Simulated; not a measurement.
Si$_{12}$Cl: single-point calculation (part 1 of 2)

System: Si$_{12}$Cl (slab, 13 atoms in the cell).
Method: DFT PBE+D3(BJ), scalar-relativistic, plane waves, PAW, PAW set soft_1, spin-polarised.

The structure derives from an entry of the Crystallography Open Database. Figures and captions count atoms from 1; the log counts them from 0 in places.

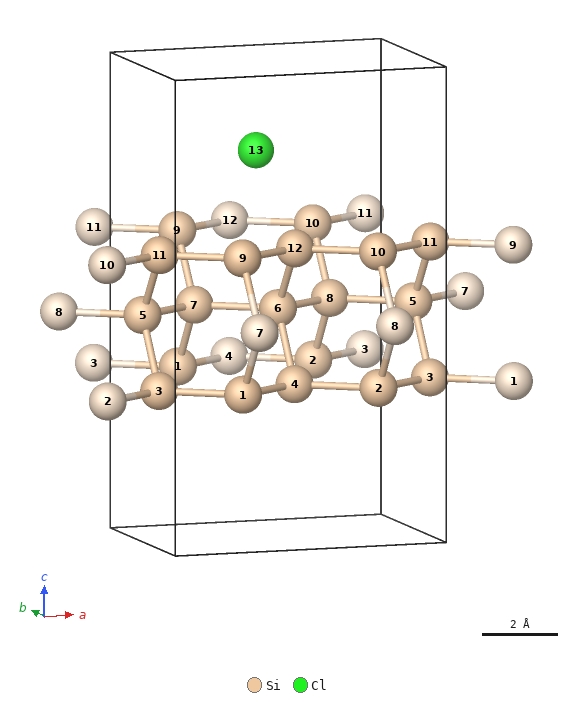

*The structure as given in the input (ball-and-stick view of the cell of the calculation, with the vacuum cut short, seen slightly off an axis; neighbours outside the cell are drawn fainter; atoms are numbered from 1 in the order of the input). An atom can appear more than once, as a periodic image.*

Input file
```yaml
crystal:
  lattice:
    - [7.6666885535, 0.0, 0.0]
    - [0.0, 5.4211674654, 0.0]
    - [0.0, 0.0, 20.7877550826]
  atoms:
    - { symbol: Si, position: [0.25, 0.0, 0.1924209701] }
    - { symbol: Si, position: [0.75, 0.0, 0.1924209701] }
    - { symbol: Si, position: [0.0, 0.25, 0.1924209701] }
    - { symbol: Si, position: [0.5, 0.25, 0.1924209701] }
    - { symbol: Si, position: [0.0, 0.5038841154, 0.2822006338] }
    - { symbol: Si, position: [0.5, 0.5038841154, 0.2822006338] }
    - { symbol: Si, position: [0.25, 0.7461158846, 0.2822006338] }
    - { symbol: Si, position: [0.75, 0.7461158846, 0.2822006338] }
    - { symbol: Si, position: [0.25, 0.0086034078, 0.3698213228] }
    - { symbol: Si, position: [0.75, 0.0086034078, 0.3698213228] }
    - { symbol: Si, position: [0.0, 0.2413965922, 0.3698213228] }
    - { symbol: Si, position: [0.5, 0.2413965922, 0.3698213228] }
    - { symbol: Cl, position: [0.5, 0.8419367412, 0.4756528564], spin: 1.0 }
basis:
  ecutwfc: 420
kpoints:
  mp_grid: { grid: [4, 5, 1] }
hamiltonian:
  xc: pbe
  pseudopotentials: { kind: paw, paw: { folder: soft_1 } }
  dispersion: d3bj
scf:
  occupations: { method: gaussian, width: 0.05 }
output:
  forces: true
  eigenvalues: true
  populations: true
  write_density: true
  write_potential: true
  elf: true
  volumetric_format: npy
magnetization:
  spin_polarized: true
efield:
  axis: 3
  dipole_correction: true
  ramp_width: 0.04
```

Run on 2 threads of Arm Neoverse V2, 24 GiB of memory available, shared host.

Launched with:
```bash
dft run input.yaml --threads 2 --pin off --max-ram 6144MiB --backend cpu --events-out ev --progress --plain --runs-dir out
```

What the program printed
```
Engine: dft, aarch64-unknown-linux-gnu
Pseudopotentials: kind: paw
Pseudopotential: Si, paw, valence charge 4, recommended cutoff 420 eV (normal), [file]
Pseudopotential: Cl, paw, valence charge 7, recommended cutoff 420 eV (normal), [file]
Functional definition: PBE
  parameter kappa = 0.804
  parameter beta = 0.06672455060314922
  exchange = pbe_x(kappa = kappa, mu = beta*pi^2/3)
  correlation = pbe_c(beta = beta)
Crystal: 13 atoms, lattice volume = 863.989 Å³
Basis set: ecut = 420 eV, 16859 PW (Γ), exchange–correlation on 108×80×288 points (8 copies of the dense FFT grid, shifted against one another)
Bands: 41, of which v1, the nominal top of the filled ones, is band 28 counted from 1 (27 counted from 0)
Symmetry: 2 space group operations
k-points: 9 of 20 (time reversal used)
Non-local potential: Si, projectors of the file, l = 0: 2, l = 1: 2, l = 2: 1
Non-local potential: Cl, projectors of the file, l = 0: 2, l = 1: 2, l = 2: 1
PAW form: soft (Blöchl's): semilocal exchange-correlation on the pseudo side does not see the compensation charge
PAW one-centre angular grid: Si, 110 points (default); XC on 64 Gauss nodes
PAW one-centre angular grid: Cl, 110 points (default); XC on 64 Gauss nodes
Initial density: superposition of atomic densities (neutral atoms: chi_scale 0, normalization atom)
Starting moments: Σ|m| = 1 μB on 1 of 13 sites
Initial wavefunctions: pseudopotential atomic-orbital guess
Functional: x = pbe(κ = 0.804, μ = 0.2195149727645171), c = pbe(β = 0.06672455060314922)
SCF iter   1: F=—  HF=-8706.614605 eV  |F-HF|=—  |Δ(HF+E_count)|=         —  Δρ=1.43e-2 (↑1.19e-2 ↓1.43e-2)  dr2=7.64e0  dr2_m=2.04e-1  M=0.108 μB ∫|m|=0.223 μB  β_m=0.30  ethr=3.10e-3  p=-0.000 e·Å  D=-3.02e-8 V/Å  ΔV_dip=0.00 eV  dr2_dipole=3.05e-1  V_vac-E_F(+/−)=6.34/6.34 eV  ⟨swp⟩=9.8  Hψ=4982  notcnv=0  defer=14
efield: sawtooth ramp at fractional position 0.8140 (placed from the atoms, in the widest stretch of the axis that holds none; the zero of the levels goes with the place), width 0.0400; the density the first Hamiltonian is built on has a dipole p = -0.000 e·Å; the dipole correction subtracts the counter field D = -3.02e-8 V/Å, which shifts the + side's vacuum level by +0.00 eV against the − side's; the planar-averaged density in the ramp window peaks in size at 4.4e-8 e/Å³
preconditioner: auto → LDOS  [metal: Δε(μ)=0.050 eV  Ē_g=7.179 eV  σ=0.050 eV  W_gap=0.47  n_scr=84 (ndim 8)  ℏωp=9.2 eV  f_vac=0.566  D(μ)=10.64/eV (n_scr^D=52)]
spin=Collinear: LDOS preconditioning applied to the charge; magnetization (m = ρ↑ − ρ↓) channel mixes plain (no charge-response kernel on spin).
SCF iter   2: F=—  HF=-8705.646176 eV  |F-HF|=—  |Δ(HF+E_count)|=   9.68e-1  Δρ=9.86e-3 (↑8.18e-3 ↓9.86e-3)  dr2=3.75e0  dr2_m=1.03e-1  M=0.108 μB ∫|m|=0.210 μB  β_m=0.30  ethr=3.10e-3  p=-0.056 e·Å  D=-1.17e-2 V/Å  ΔV_dip=0.24 eV  dr2_dipole=1.79e-1  V_vac-E_F(+/−)=6.27/6.03 eV  ⟨swp⟩=2.7  Hψ=1151  notcnv=0  defer=70  κ⁻¹=1.0e0(r=1)
SCF iter   3: F=—  HF=-8704.882865 eV  |F-HF|=—  |Δ(HF+E_count)|=   7.63e-1  Δρ=3.56e-3 (↑3.56e-3 ↓3.41e-3)  dr2=4.59e-1  dr2_m=4.96e-2  M=0.094 μB ∫|m|=0.206 μB  β_m=0.30  ethr=3.10e-3  p=-0.195 e·Å  D=-4.09e-2 V/Å  ΔV_dip=0.85 eV  dr2_dipole=4.07e-4  V_vac-E_F(+/−)=6.16/5.31 eV  ⟨swp⟩=3.3  Hψ=1396  notcnv=0  defer=70  κ⁻¹=6.8e-3(r=2)
SCF iter   4: F=—  HF=-8704.867957 eV  |F-HF|=—  |Δ(HF+E_count)|=   1.49e-2  Δρ=2.43e-3 (↑2.06e-3 ↓2.43e-3)  dr2=1.72e-1  dr2_m=2.89e-2  M=0.054 μB ∫|m|=0.171 μB  β_m=0.30  ethr=8.34e-4  p=-0.230 e·Å  D=-4.81e-2 V/Å  ΔV_dip=1.00 eV  dr2_dipole=1.89e-3  V_vac-E_F(+/−)=6.20/5.20 eV  ⟨swp⟩=3.5  Hψ=1469  notcnv=0  defer=132  κ⁻¹=2.4e-3(r=3)
SCF iter   5: F=—  HF=-8704.854028 eV  |F-HF|=—  |Δ(HF+E_count)|=   1.39e-2  Δρ=1.82e-3 (↑1.82e-3 ↓1.45e-3)  dr2=4.19e-2  dr2_m=1.62e-2  M=0.039 μB ∫|m|=0.154 μB  β_m=0.30  ethr=3.14e-4  p=-0.279 e·Å  D=-5.85e-2 V/Å  ΔV_dip=1.22 eV  dr2_dipole=2.34e-3  V_vac-E_F(+/−)=6.18/4.97 eV  ⟨swp⟩=3.4  Hψ=1104  notcnv=0  defer=132  κ⁻¹=1.6e-3(r=4)
SCF iter   6: F=—  HF=-8704.861459 eV  |F-HF|=—  |Δ(HF+E_count)|=   7.43e-3  Δρ=1.23e-3 (↑1.23e-3 ↓1.08e-3)  dr2=7.60e-3  dr2_m=9.71e-3  M=0.031 μB ∫|m|=0.134 μB  β_m=0.30  ethr=7.61e-5  p=-0.297 e·Å  D=-6.21e-2 V/Å  ΔV_dip=1.29 eV  dr2_dipole=1.66e-4  V_vac-E_F(+/−)=6.16/4.87 eV  ⟨swp⟩=2.2  Hψ=969  notcnv=0  defer=132  κ⁻¹=2.0e-4(r=5)
SCF iter   7: F=—  HF=-8704.864265 eV  |F-HF|=—  |Δ(HF+E_count)|=   2.81e-3  Δρ=8.79e-4 (↑8.50e-4 ↓8.79e-4)  dr2=1.00e-3  dr2_m=5.83e-3  M=0.023 μB ∫|m|=0.115 μB  β_m=0.35  ethr=1.38e-5  p=-0.296 e·Å  D=-6.20e-2 V/Å  ΔV_dip=1.29 eV  dr2_dipole=8.97e-7  V_vac-E_F(+/−)=6.16/4.87 eV  ⟨swp⟩=2.2  Hψ=989  notcnv=0  defer=132
Mixer restart at iter 7: flushing history
spin-set hold released at iteration 7 (site moments contracting): the magnetisation degrees of freedom join the quasi-Newton model from the next iteration; the mixer history was flushed
SCF iter   8: F=—  HF=-8704.866932 eV  |F-HF|=—  |Δ(HF+E_count)|=   2.67e-3  Δρ=6.47e-4 (↑6.26e-4 ↓6.47e-4)  dr2=5.48e-4  dr2_m=3.16e-3  M=0.015 μB ∫|m|=0.099 μB  β_m=0.65  ethr=1.82e-6  p=-0.297 e·Å  D=-6.22e-2 V/Å  ΔV_dip=1.29 eV  dr2_dipole=7.72e-8  V_vac-E_F(+/−)=6.16/4.86 eV  ⟨swp⟩=2.1  Hψ=1073  notcnv=0  defer=132
density mixer auto → msr1: a metal under ldos (density of states about μ 0.89 of a free-electron gas's, 84 screened modes)
SCF iter   9: F=—  HF=-8704.870177 eV  |F-HF|=—  |Δ(HF+E_count)|=   3.25e-3  Δρ=5.00e-5 (↑5.00e-5 ↓4.30e-5)  dr2=5.08e-5  dr2_m=1.42e-5  M=-0.005 μB ∫|m|=0.048 μB  β_m=0.76  ethr=9.96e-7  p=-0.302 e·Å  D=-6.33e-2 V/Å  ΔV_dip=1.32 eV  dr2_dipole=2.85e-6  V_vac-E_F(+/−)=6.15/4.84 eV  ⟨swp⟩=3.0  Hψ=1169  notcnv=0  defer=132
SCF iter  10: F=—  HF=-8704.870293 eV  |F-HF|=—  |Δ(HF+E_count)|=   1.17e-4  Δρ=2.36e-5 (↑2.36e-5 ↓2.24e-5)  dr2=5.40e-6  dr2_m=3.69e-6  M=-0.005 μB ∫|m|=0.039 μB  β_m=0.88  ethr=9.23e-8  p=-0.303 e·Å  D=-6.34e-2 V/Å  ΔV_dip=1.32 eV  dr2_dipole=3.86e-7  V_vac-E_F(+/−)=6.15/4.83 eV  ⟨swp⟩=2.0  Hψ=1294  notcnv=0  defer=132
SCF iter  11: F=—  HF=-8704.870310 eV  |F-HF|=—  |Δ(HF+E_count)|=   1.63e-5  Δρ=1.28e-5 (↑1.28e-5 ↓1.19e-5)  dr2=3.86e-6  dr2_m=1.03e-6  M=-0.005 μB ∫|m|=0.031 μB  β_m=0.92  ethr=9.82e-9  p=-0.303 e·Å  D=-6.36e-2 V/Å  ΔV_dip=1.32 eV  dr2_dipole=6.32e-7  V_vac-E_F(+/−)=6.15/4.83 eV  ⟨swp⟩=3.6  Hψ=1626  notcnv=0  defer=132
SCF iter  12: F=—  HF=-8704.870315 eV  |F-HF|=—  |Δ(HF+E_count)|=   5.15e-6  Δρ=9.14e-6 (↑9.14e-6 ↓8.77e-6)  dr2=4.59e-7  dr2_m=6.15e-7  M=-0.004 μB ∫|m|=0.026 μB  β_m=0.96  ethr=7.01e-9  p=-0.304 e·Å  D=-6.36e-2 V/Å  ΔV_dip=1.32 eV  dr2_dipole=1.29e-7  V_vac-E_F(+/−)=6.15/4.83 eV  ⟨swp⟩=2.1  Hψ=1078  notcnv=0  defer=132
SCF iter  13: F=—  HF=-8704.870319 eV  |F-HF|=—  |Δ(HF+E_count)|=   4.40e-6  Δρ=6.94e-6 (↑6.78e-6 ↓6.94e-6)  dr2=2.83e-7  dr2_m=3.49e-7  M=-0.003 μB ∫|m|=0.019 μB  β_m=0.98  ethr=8.35e-10  p=-0.304 e·Å  D=-6.36e-2 V/Å  ΔV_dip=1.32 eV  dr2_dipole=1.89e-8  V_vac-E_F(+/−)=6.15/4.83 eV  ⟨swp⟩=3.0  Hψ=1479  notcnv=0  defer=132
SCF iter  14: F=—  HF=-8704.870323 eV  |F-HF|=—  |Δ(HF+E_count)|=   3.77e-6  Δρ=4.30e-6 (↑4.11e-6 ↓4.30e-6)  dr2=1.18e-7  dr2_m=1.30e-7  M=-0.002 μB ∫|m|=0.012 μB  β_m=0.99  ethr=5.14e-10  p=-0.304 e·Å  D=-6.36e-2 V/Å  ΔV_dip=1.32 eV  dr2_dipole=3.27e-10  V_vac-E_F(+/−)=6.15/4.83 eV  ⟨swp⟩=3.1  Hψ=1584  notcnv=0  defer=132
SCF iter  15: F=—  HF=-8704.870325 eV  |F-HF|=—  |Δ(HF+E_count)|=   2.00e-6  Δρ=1.98e-6 (↑1.98e-6 ↓1.74e-6)  dr2=1.12e-7  dr2_m=1.89e-8  M=-0.001 μB ∫|m|=0.004 μB  β_m=0.92  ethr=1.82e-10  p=-0.304 e·Å  D=-6.36e-2 V/Å  ΔV_dip=1.32 eV  dr2_dipole=3.95e-10  V_vac-E_F(+/−)=6.15/4.83 eV  ⟨swp⟩=27.3  Hψ=9173  notcnv=0
SCF iter  16: F=—  HF=-8704.870325 eV  |F-HF|=—  |Δ(HF+E_count)|=   1.67e-7  Δρ=1.24e-6 (↑1.06e-6 ↓1.24e-6)  dr2=3.66e-8  dr2_m=8.62e-9  M=-0.000 μB ∫|m|=0.002 μB  β_m=0.92  ethr=1.82e-10  p=-0.304 e·Å  D=-6.36e-2 V/Å  ΔV_dip=1.32 eV  dr2_dipole=4.46e-9  V_vac-E_F(+/−)=6.15/4.83 eV  ⟨swp⟩=9.1  Hψ=5815  notcnv=0
SCF iter  17: F=—  HF=-8704.870325 eV  |F-HF|=—  |Δ(HF+E_count)|=   5.70e-8  Δρ=7.31e-7 (↑7.31e-7 ↓7.06e-7)  dr2=3.81e-9  dr2_m=3.75e-9  M=0.000 μB ∫|m|=0.001 μB  β_m=0.96  ethr=6.66e-11  p=-0.304 e·Å  D=-6.36e-2 V/Å  ΔV_dip=1.32 eV  dr2_dipole=4.10e-10  V_vac-E_F(+/−)=6.15/4.83 eV  ⟨swp⟩=11.2  Hψ=5044  notcnv=0
SCF iter  18: F=—  HF=-8704.870325 eV  |F-HF|=—  |Δ(HF+E_count)|=   2.83e-8  Δρ=4.80e-7 (↑4.56e-7 ↓4.80e-7)  dr2=1.25e-9  dr2_m=1.64e-9  M=0.000 μB ∫|m|=0.001 μB  β_m=0.98  ethr=6.93e-12  p=-0.304 e·Å  D=-6.36e-2 V/Å  ΔV_dip=1.32 eV  dr2_dipole=2.02e-10  V_vac-E_F(+/−)=6.15/4.83 eV  ⟨swp⟩=10.4  Hψ=4835  notcnv=0
SCF iter  19: F=—  HF=-8704.870325 eV  |F-HF|=—  |Δ(HF+E_count)|=   1.41e-8  Δρ=2.89e-7 (↑2.76e-7 ↓2.89e-7)  dr2=4.95e-10  dr2_m=6.02e-10  M=0.000 μB ∫|m|=0.001 μB  β_m=0.99  ethr=2.28e-12  p=-0.304 e·Å  D=-6.36e-2 V/Å  ΔV_dip=1.32 eV  dr2_dipole=4.29e-11  V_vac-E_F(+/−)=6.15/4.83 eV  ⟨swp⟩=10.2  Hψ=4675  notcnv=0
SCF iter  20: F=—  HF=-8704.870325 eV  |F-HF|=—  |Δ(HF+E_count)|=   6.18e-9  Δρ=1.67e-7 (↑1.67e-7 ↓1.37e-7)  dr2=5.40e-10  dr2_m=1.30e-10  M=0.000 μB ∫|m|=0.000 μB  β_m=0.88  ethr=1.00e-12  p=-0.304 e·Å  D=-6.36e-2 V/Å  ΔV_dip=1.32 eV  dr2_dipole=1.36e-11  V_vac-E_F(+/−)=6.15/4.83 eV  ⟨swp⟩=9.8  Hψ=4602  notcnv=0
SCF iter  21: F=-8704.870325 eV  HF=-8704.870325 eV  |F-HF|=1.53e-10  |Δ(HF+E_count)|=   1.65e-9  Δρ=8.36e-8 (↑8.21e-8 ↓8.36e-8)  dr2=2.23e-11  dr2_m=5.27e-11  M=0.000 μB ∫|m|=0.000 μB  ethr=1.00e-12  p=-0.304 e·Å  D=-6.36e-2 V/Å  ΔV_dip=1.32 eV  dr2_dipole=1.55e-12  V_vac-E_F(+/−)=6.15/4.83 eV  ⟨swp⟩=9.1  Hψ=4283  notcnv=0
SCF 1 converged in 21 iterations: F = -8704.870325 eV  dr2 = 2.23e-11
  greatest PAW one-centre occupation: 0.909 electrons in one spin orbital (limit 2), on the Cl atom at site 12 (counted from 0), in its partial waves of l = 0
```

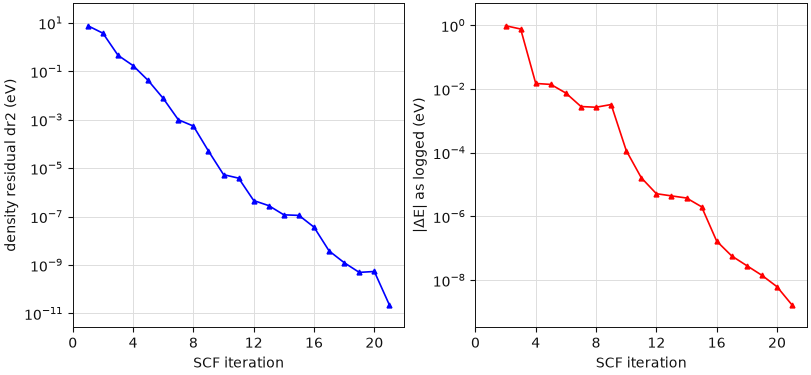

*Convergence of the self-consistent field: density residual dr2 and size of the energy change against the SCF iteration.*

The residual falls almost steadily, with no more than small rises.

Time and hardware: the PBE+D3(BJ) single point behind this (13 atoms in its input) took 83 s of wall time on 2 threads of Arm Neoverse V2. The machine was shared, so the time is rough. The program was a development build.
